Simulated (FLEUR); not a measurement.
# Fixed-spin-moment curve of VPt3 with FLEUR

How stiff is the moment of VPt3, and are there other minima?

Main program and level: FLEUR MaX-R8.1; PBEsol; all-electron FLAPW, Dirac cores, scalar-relativistic bands.

**1. The starting structure**

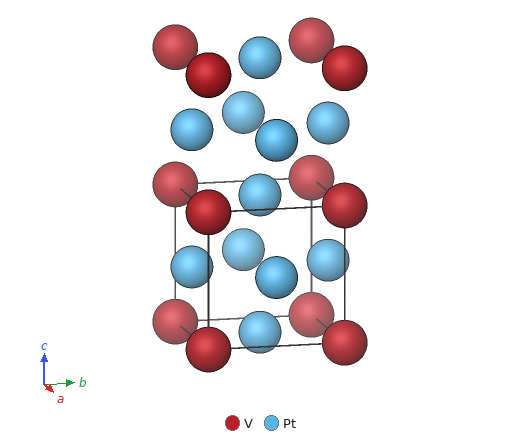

The cell as given, slightly off an axis (vanadium red, platinum blue). 1×1×2 cells are drawn. Some periodic images of atoms are drawn too.

**2. Unconstrained state**

The free run tells which range of moments is worth scanning.

inpgen writes inp.xml from crystal.txt; cutoffs, mixing, functional, smearing and local orbitals are then set in the file. The k list default-1 (kpts.xml, not shown) is a Γ-centred 8×8×8 mesh; where the ranks do not divide the number of points, some are split in two of half the weight. The seed on Pt dies away in this run, so the pattern is judged on the other seeded atoms.

The input, inp.xml:

```
<?xml version="1.0" encoding="UTF-8" standalone="no"?>
<fleurInput fleurInputVersion="0.39">
   <comment>
      VPt3
   </comment>
   <calculationSetup>
      <cutoffs Kmax="4.32" Gmax="13.0" GmaxXC="13.0" numbands="0"/>
      <scfLoop itmax="90" minDistance="0.00002" maxIterBroyd="15" imix="Anderson" alpha="0.05" precondParam="0.0" spinf="2.0" sdNocoIR="T"/>
      <coreElectrons ctail="T" frcor="F" kcrel="0" coretail_lmax="0"/>
      <xcFunctional name="PBEs" relativisticCorrections="F"/>
      <magnetism jspins="2"/>
      <soc l_soc="F" theta="0.0" phi="0.0" spav="F"/>
      <expertModes spex="0" secvar="F"/>
      <geometryOptimization l_f="F" forcealpha="1.0" forcemix="BFGS" epsdisp="0.00001" epsforce="0.00001"/>
      <ldaU l_linMix="F" mixParam="0.05" spinf="1.0"/>
   </calculationSetup>
   <cell>
      <bzIntegration valenceElectrons="61.0" mode="hist" fermiSmearingEnergy="0.00073499">
         <kPointListSelection listName="default-1"/>
         <xi:include xmlns:xi="http://www.w3.org/2001/XInclude" href="kpts.xml"> </xi:include>
      </bzIntegration>
      <xi:include xmlns:xi="http://www.w3.org/2001/XInclude" href="sym.xml"> </xi:include>
      <bulkLattice scale="1.0">
         <bravaisMatrix>
            <row-1>    7.3132401022020002     0.0000000000000000     0.0000000000000000</row-1>
            <row-2>    0.0000000000000000     7.3132401022020002     0.0000000000000000</row-2>
            <row-3>    0.0000000000000000     0.0000000000000000     7.3132401022020002</row-3>
         </bravaisMatrix>
      </bulkLattice>
   </cell>
   <atomSpecies>
      <species name="Vanadium (1.501" element="V" atomicNumber="23">
         <mtSphere radius="2.52" gridPoints="833" logIncrement="0.015"/>
         <atomicCutoffs lmax="10" lnonsphr="8"/>
         <electronConfig flipSpins="F">
            <coreConfig>(1s1/2) (2s1/2) (2p1/2) (2p3/2)</coreConfig>
            <valenceConfig>(3s1/2) (3p1/2) (3p3/2) (4s1/2) (3d3/2) (3d5/2)</valenceConfig>
            <stateOccupation state="(3d3/2)" spinUp="0.6" spinDown="0.6"/>
            <stateOccupation state="(3d5/2)" spinUp="1.6505" spinDown="0.1495"/>
         </electronConfig>
         <energyParameters s="4" p="4" d="3" f="4"/>
         <lo type="SCLO" l="0" n="3" eDeriv="0"/>
         <lo type="SCLO" l="1" n="3" eDeriv="0"/>
      </species>
      <species name="Platinum (.600" element="Pt" atomicNumber="78">
         <mtSphere radius="2.52" gridPoints="833" logIncrement="0.016"/>
         <atomicCutoffs lmax="10" lnonsphr="8"/>
         <electronConfig flipSpins="F">
            <coreConfig>(1s1/2) (2s1/2) (2p1/2) (2p3/2) (3s1/2) (3p1/2) (3p3/2) (4s1/2) (3d3/2) (3d5/2) (4p1/2) (4p3/2) (5s1/2) (4d3/2) (4d5/2) (4f5/2) (4f7/2)</coreConfig>
            <valenceConfig>(5p1/2) (5p3/2) (6s1/2) (5d3/2) (5d5/2)</valenceConfig>
            <stateOccupation state="(6s1/2)" spinUp="0.5" spinDown="0.5"/>
            <stateOccupation state="(5d3/2)" spinUp="1.8" spinDown="1.8"/>
            <stateOccupation state="(5d5/2)" spinUp="3.0" spinDown="2.4"/>
         </electronConfig>
         <energyParameters s="6" p="6" d="5" f="5"/>
         <lo type="SCLO" l="1" n="5" eDeriv="0"/>
      </species>
   </atomSpecies>
   <atomGroups>
      <atomGroup species="Vanadium (1.501">
         <relPos label="                   1">.0000000000 .0000000000 .0000000000</relPos>
         <force calculate="T" relaxXYZ="TTT"/>
      </atomGroup>
      <atomGroup species="Platinum (.600">
         <relPos label="                   2">.0000000000 1.000/2.000 1.000/2.000</relPos>
         <relPos label="                   3">1.000/2.000 .0000000000 1.000/2.000</relPos>
         <relPos label="                   4">1.000/2.000 1.000/2.000 .0000000000</relPos>
         <force calculate="T" relaxXYZ="TTT"/>
      </atomGroup>
   </atomGroups>
   <output dos="F" band="F" slice="F">
      <bandDOS minEnergy="-.5*Htr" maxEnergy="0.5*Htr" sigma="0.015" storeEVData="T"/>
      <plotting iplot="0" polar="F">
         <plot TwoD="T" vec1="  1.0  0.0  0.0" vec2="  0.0  1.0  0.0" vec3="  0.0  0.0  1.0" zero="  0.0  0.0  0.0" file="plot"/>
      </plotting>
      <moessbauerParams electricFieldGradient="F" isomerShift="F" coreHyperfine="F" valenceHyperfine="F"/>
   </output>
</fleurInput>
```

The input, crystal.txt:

```
VPt3
&input film=F cartesian=F /
3.87000000000  0.00000000000  0.00000000000
0.00000000000  3.87000000000  0.00000000000
0.00000000000  0.00000000000  3.87000000000
1.8897261246
1.0 1.0 1.0

4
23 0.00000000000  0.00000000000  0.00000000000 : 1.501
78 0.00000000000  0.50000000000  0.50000000000 : 0.600
78 0.50000000000  0.00000000000  0.50000000000 : 0.600
78 0.50000000000  0.50000000000  0.00000000000 : 0.600

&kpt div1=8 div2=8 div3=8 gamma=T /
```

On the command line:

```bash
$ OMP_NUM_THREADS=1 inpgen -f crystal.txt > inpgen.log  # inp.xml is then edited as shown
$ OMP_NUM_THREADS=1 mpirun -n 4 fleur_MPI > fleur.log
```

What it wrote:

```text
Welcome to FLEUR        (www.flapw.de)
      MaX-Release 8.1          (www.max-centre.eu)

 ========== k-point set info ==========
 Selected k-point list: default-1
 k-point list type: mesh
 0 x 0 x 0
 Number of k points: 36

 ------------Calculation Setup---------------------------
 Number of MPI-tasks      :            4
 Number of PE/node        :            4
 Number of OMP-threads    :            1
 k-points in parallel     :            4
 pe's per k-point         :            1
 No of k-point loops      :            9
 Eigenvalue solver        :       lapack
 Number of basis functions:          578
 Approximate size of matrices (H+S) per k-point:         0.005 GB
 --------------------------------------------------------
 Iteration:     1   Distance:      30.04197835 me/bohr^3
 Iteration:     2   Distance:      17.13437653 me/bohr^3
 Iteration:     3   Distance:      13.70096400 me/bohr^3
 Iteration:     4   Distance:       8.01061933 me/bohr^3
 Iteration:     5   Distance:       5.14611839 me/bohr^3
 Iteration:     6   Distance:       2.30591275 me/bohr^3
 Iteration:     7   Distance:       2.27596372 me/bohr^3
 Iteration:     8   Distance:       1.46236101 me/bohr^3
 Iteration:     9   Distance:       0.91742244 me/bohr^3
 Iteration:    10   Distance:       0.91440785 me/bohr^3
 Iteration:    11   Distance:       0.48384683 me/bohr^3
 Iteration:    12   Distance:       0.33223391 me/bohr^3
 Iteration:    13   Distance:       0.08687351 me/bohr^3
 Iteration:    14   Distance:       0.05880939 me/bohr^3
 Iteration:    15   Distance:       0.02450974 me/bohr^3
 Iteration:    16   Distance:       0.02735892 me/bohr^3
 Iteration:    17   Distance:       0.02748253 me/bohr^3
 Iteration:    18   Distance:       0.00455362 me/bohr^3
 Iteration:    19   Distance:       0.00279371 me/bohr^3
 Iteration:    20   Distance:       0.00294505 me/bohr^3
 Iteration:    21   Distance:       0.00170717 me/bohr^3
 Iteration:    22   Distance:       0.00043889 me/bohr^3
 Iteration:    23   Distance:       0.00043565 me/bohr^3
 Iteration:    24   Distance:       0.00026858 me/bohr^3
 Iteration:    25   Distance:       0.00004916 me/bohr^3
 Iteration:    26   Distance:       0.00006389 me/bohr^3
 Iteration:    27   Distance:       0.00000789 me/bohr^3

 ********************************************************************
 Run finished successfully
 Stop message:
   all done
 ********************************************************************

--- out.xml (last complete iteration) ---
<iteration numberForCurrentRun="   27" overallNumber="   27">
         [... left out ...]
         <bandgap value="0.0120270324" units="eV"/>
         <sumValenceSingleParticleEnergies value="-21.4809993452" units="Htr"/>
         <FermiEnergy value="0.5238835638" units="Htr"/>
         <valenceDensity>
            <mtCharges spin="1">
               <mtCharge atomType="1" total="6.6738090" s="1.1789682" p="3.1994675" d="2.2504444" f="0.0333819"/>
               <mtCharge atomType="2" total="7.3185642" s="0.2758203" p="3.2283779" d="3.7696622" f="0.0344709"/>
            </mtCharges>
            <mtCharges spin="2">
               <mtCharge atomType="1" total="5.2402401" s="1.1657969" p="3.1801483" d="0.8499603" f="0.0328204"/>
               <mtCharge atomType="2" total="7.4008001" s="0.2821046" p="3.2263966" d="3.8530850" f="0.0298827"/>
            </mtCharges>
            <spinDependentCharge spin="1" total="31.1306342" interstitial="2.5011327" mtSpheres="28.6295015"/>
            <spinDependentCharge spin="2" total="29.8693658" interstitial="2.4267253" mtSpheres="27.4426405"/>
            <totalCharge value="61.0000000000"/>
         </valenceDensity>
         [... left out ...]
         <allElectronCharges>
            <spinDependentCharge spin="1" total="129.1306342" interstitial="2.5025029" mtSpheres="126.6281313"/>
            <spinDependentCharge spin="2" total="127.8693658" interstitial="2.4280966" mtSpheres="125.4412692"/>
            <totalCharge value="256.9999999693"/>
         </allElectronCharges>
         <magneticMomentsInMTSpheres units="muBohr">
            <globalMagMoment atomType="1" vec="0.00000   0.00000   1.43357"/>
            <localMagMoment atomType="1" vec="0.00000   0.00000   1.43357"/>
            <globalMagMoment atomType="2" vec="0.00000   0.00000  -0.08224"/>
            <localMagMoment atomType="2" vec="0.00000   0.00000  -0.08224"/>
         </magneticMomentsInMTSpheres>
         <moessbauerParams unitsHFF="kG" unitsIS="e/bohr^3" unitsEFG="Htr/bohr^2">
         </moessbauerParams>
         <totalEnergy value="   -56273.1455347275" units="Htr">
            <sumOfEigenvalues value="   -34501.8590513825">
               <coreElectrons value="-34480.3780520373"/>
               <valenceElectrons value="-21.4809993452"/>
            </sumOfEigenvalues>
            <densityCoulombPotentialIntegral value="-97318.7022317651"/>
            <densityEffectivePotentialIntegral value="-98768.4411362511"/>
            <chargeDenXCDenIntegral value="-1100.8521157769"/>
            <FockExchangeEnergyValence value="0.0000000000"/>
            <FockExchangeEnergyCore value="0.0000000000"/>
            <atomTypeDependentContributions atomType="1">
               <electronNucleiInteractionDifferentMTs value="1127.1339886391"/>
               <MadelungTerm value="-10.5956708871"/>
            </atomTypeDependentContributions>
            <atomTypeDependentContributions atomType="2">
               <electronNucleiInteractionDifferentMTs value="69524.4683958321"/>
               <MadelungTerm value="-117.3263325783"/>
            </atomTypeDependentContributions>
            <tkbTimesEntropy value="0.0002277328"/>
            <freeEnergy value="-56273.1457624603"/>
            <extrapolationTo0K value="-56273.1456485939"/>
         </totalEnergy>
         <densityConvergence units="me/bohr^3">
            <chargeDensity spin="1" distance="0.0000064625"/>
            <chargeDensity spin="2" distance="0.0000029482"/>
            <overallChargeDensity distance="0.0000062233"/>
            <spinDensity distance="0.0000078855"/>
         </densityConvergence>
      </iteration>
```

Wall time 97 s (4 MPI ranks of Arm Neoverse V1, shared host); peak memory 0.28 GiB.

Spin moment in the muffin-tin sphere by atom:

| atom | spin moment in the muffin-tin sphere (μB) |
| --- | --- |
| V1 | 1.43 |
| Pt2 | -0.08 |
| Pt3 | -0.08 |
| Pt4 | -0.08 |

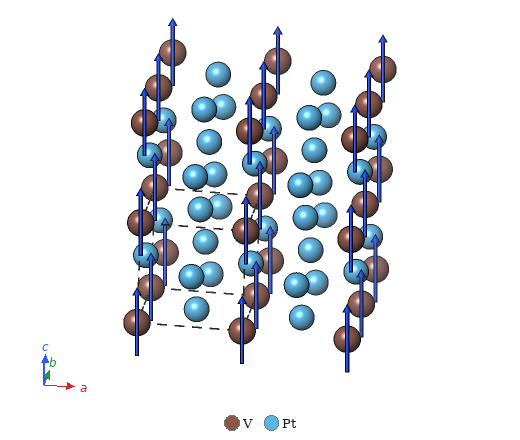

Spin moment in the muffin-tin sphere as arrows, the longest 1.43 μB. Up and down stand for the sign. Arrows give size and sign along the axis of quantisation, drawn up and down the page. 2×2×2 cells are drawn. Some periodic images of atoms are drawn too.

Numbers from this step:

```yaml
free_energy: -1531270.3046 eV
program_s_band_gap_on_this_mesh_in_a_metal_only_a_level_spacing: 0.01203 eV
magnetization: 1.261 μB
final_state: ferromagnetic, with opposed induced moments
```

After 27 cycles the largest moment stands at 1.43 μB.

**3. No spin polarisation**

inp.xml, as its differences from that of step 2:

```diff
@@ -10,3 +10,3 @@
       <xcFunctional name="PBEs" relativisticCorrections="F"/>
-      <magnetism jspins="2"/>
+      <magnetism jspins="1"/>
       <soc l_soc="F" theta="0.0" phi="0.0" spav="F"/>
@@ -31,3 +31,3 @@
    <atomSpecies>
-      <species name="Vanadium (1.501" element="V" atomicNumber="23">
+      <species name="Vanadium (V)" element="V" atomicNumber="23">
          <mtSphere radius="2.52" gridPoints="833" logIncrement="0.015"/>
@@ -37,4 +37,4 @@
             <valenceConfig>(3s1/2) (3p1/2) (3p3/2) (4s1/2) (3d3/2) (3d5/2)</valenceConfig>
-            <stateOccupation state="(3d3/2)" spinUp="0.6" spinDown="0.6"/>
-            <stateOccupation state="(3d5/2)" spinUp="1.6505" spinDown="0.1495"/>
+            <stateOccupation state="(3d3/2)" spinUp="0.600000" spinDown="0.600000"/>
+            <stateOccupation state="(3d5/2)" spinUp="0.900000" spinDown="0.900000"/>
          </electronConfig>
@@ -44,3 +44,3 @@
       </species>
-      <species name="Platinum (.600" element="Pt" atomicNumber="78">
+      <species name="Platinum (Pt)" element="Pt" atomicNumber="78">
          <mtSphere radius="2.52" gridPoints="833" logIncrement="0.016"/>
@@ -50,5 +50,5 @@
             <valenceConfig>(5p1/2) (5p3/2) (6s1/2) (5d3/2) (5d5/2)</valenceConfig>
-            <stateOccupation state="(6s1/2)" spinUp="0.5" spinDown="0.5"/>
-            <stateOccupation state="(5d3/2)" spinUp="1.8" spinDown="1.8"/>
-            <stateOccupation state="(5d5/2)" spinUp="3.0" spinDown="2.4"/>
+            <stateOccupation state="(6s1/2)" spinUp="0.500000" spinDown="0.500000"/>
+            <stateOccupation state="(5d3/2)" spinUp="1.800000" spinDown="1.800000"/>
+            <stateOccupation state="(5d5/2)" spinUp="2.700000" spinDown="2.700000"/>
          </electronConfig>
@@ -59,3 +59,3 @@
    <atomGroups>
-      <atomGroup species="Vanadium (1.501">
+      <atomGroup species="Vanadium (V)">
          <relPos label="                   1">.0000000000 .0000000000 .0000000000</relPos>
@@ -63,3 +63,3 @@
       </atomGroup>
-      <atomGroup species="Platinum (.600">
+      <atomGroup species="Platinum (Pt)">
          <relPos label="                   2">.0000000000 1.000/2.000 1.000/2.000</relPos>
```

The input, crystal.txt:

```
VPt3
&input film=F cartesian=F /
3.87000000000  0.00000000000  0.00000000000
0.00000000000  3.87000000000  0.00000000000
0.00000000000  0.00000000000  3.87000000000
1.8897261246
1.0 1.0 1.0

4
23 0.00000000000  0.00000000000  0.00000000000
78 0.00000000000  0.50000000000  0.50000000000
78 0.50000000000  0.00000000000  0.50000000000
78 0.50000000000  0.50000000000  0.00000000000

&kpt div1=8 div2=8 div3=8 gamma=T /
```

What it wrote:

```text
[banner, memory and clock lines left out]
Welcome to FLEUR        (www.flapw.de)
      MaX-Release 8.1          (www.max-centre.eu)

 ========== k-point set info ==========
 Selected k-point list: default-1
 k-point list type: mesh
 0 x 0 x 0
 Number of k points: 36

 [... set-up left out ...]
 Iteration:     1   Distance:      34.92851997 me/bohr^3
 Iteration:     2   Distance:      17.51234061 me/bohr^3
 Iteration:     3   Distance:      15.43184960 me/bohr^3
 Iteration:     4   Distance:       6.08649527 me/bohr^3
 Iteration:     5   Distance:       4.77842502 me/bohr^3
 Iteration:     6   Distance:       2.16412085 me/bohr^3
 Iteration:     7   Distance:       1.89857109 me/bohr^3
 Iteration:     8   Distance:       0.26421427 me/bohr^3
[... lines left out ...]
 Iteration:    15   Distance:       0.00093649 me/bohr^3
 Iteration:    16   Distance:       0.00050697 me/bohr^3
 Iteration:    17   Distance:       0.00040633 me/bohr^3
 Iteration:    18   Distance:       0.00014171 me/bohr^3
 Iteration:    19   Distance:       0.00003617 me/bohr^3
 Iteration:    20   Distance:       0.00001844 me/bohr^3

 ********************************************************************
 Run finished successfully
 Stop message:
   all done
 ********************************************************************

--- out.xml (last complete iteration) ---
<iteration numberForCurrentRun="   20" overallNumber="   20">
         [... left out ...]
         <bandgap value="0.0107781728" units="eV"/>
         <sumValenceSingleParticleEnergies value="-21.5266510800" units="Htr"/>
         <FermiEnergy value="0.5296621390" units="Htr"/>
         [... left out ...]
         <totalEnergy value="   -56273.1388755838" units="Htr">
            <sumOfEigenvalues value="   -34501.9873748993">
               <coreElectrons value="-34480.4607238193"/>
               <valenceElectrons value="-21.5266510800"/>
            </sumOfEigenvalues>
         [... left out ...]
            <freeEnergy value="-56273.1392333282"/>
            <extrapolationTo0K value="-56273.1390544560"/>
         </totalEnergy>
         <densityConvergence units="me/bohr^3">
            <chargeDensity spin="1" distance="0.0000184353"/>
         </densityConvergence>
      </iteration>
```

Wall time 39 s (4 MPI ranks); peak memory 0.23 GiB; 2.6 min of CPU time.

This step gave:

```
free energy                                                       : -1531270.1270 eV
program's band gap on this mesh (in a metal only a level spacing) : 0.01078 eV
final state                                                       : non-magnetic (no spin polarisation)
```

Its energy lies +177.7 meV a cell from the free run's.

(Continued in part 2 of 2.)

[Logs and program files are shortened in this print: banners, set-up blocks, solver, clock and traceback lines can be left out without a mark of their own.]

[Logs are printed without paths, hosts, clocks, repeated set-up lines and the standing remarks that a program may print on its own settings, such as how far it seeks lower states.]

[Hosts, paths, dates, database ids (printed as entryN), source tags and the programs' standing remarks are cut or masked in the printed files.]

[Where a cell is said to come from a database of computed structures, the database is the Materials Project.]
